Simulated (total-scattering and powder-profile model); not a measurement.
# How far must one measure? G(r) of Sr₃Fe₂Cu₂Se₂O₅ and the range of Q

Sr₃Fe₂Cu₂Se₂O₅ (space group C2/m, No. 12), with a = 5.670 Å, b = 5.669 Å, c = 13.868 Å and β = 101.8° (computed by DFT). G(r) was computed from the structure for X-rays, with the data cut at Q = 8, 16 and 27 Å⁻¹.

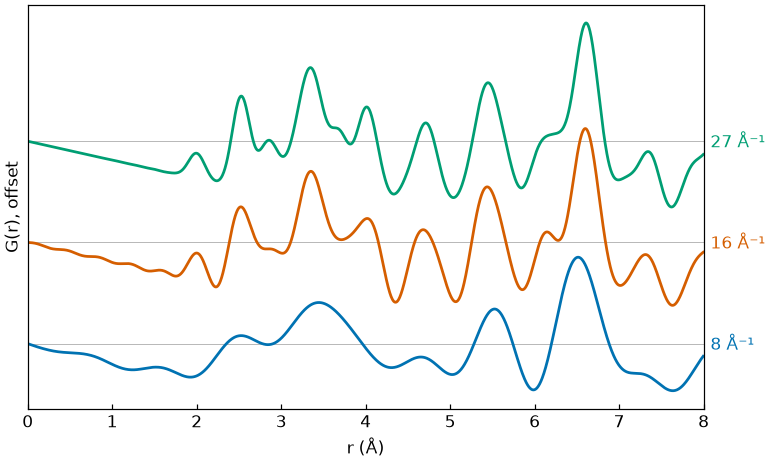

Two distances can be told apart only if they differ by about π/Q_max, which is 0.39 Å at 8 Å⁻¹ and 0.12 Å at 27 Å⁻¹. Thermal motion sets another limit: the pairs at the first distance alone give a peak about 0.18 Å wide, however far the data go. The cut also leaves ripples around every peak, with a period of about 2π/Q_max, 0.79 Å in the lowest curve. They are no distances, though they look like small peaks. The structure is taken as given: this run doesn't tell whether it is the form that the compound takes at room conditions.
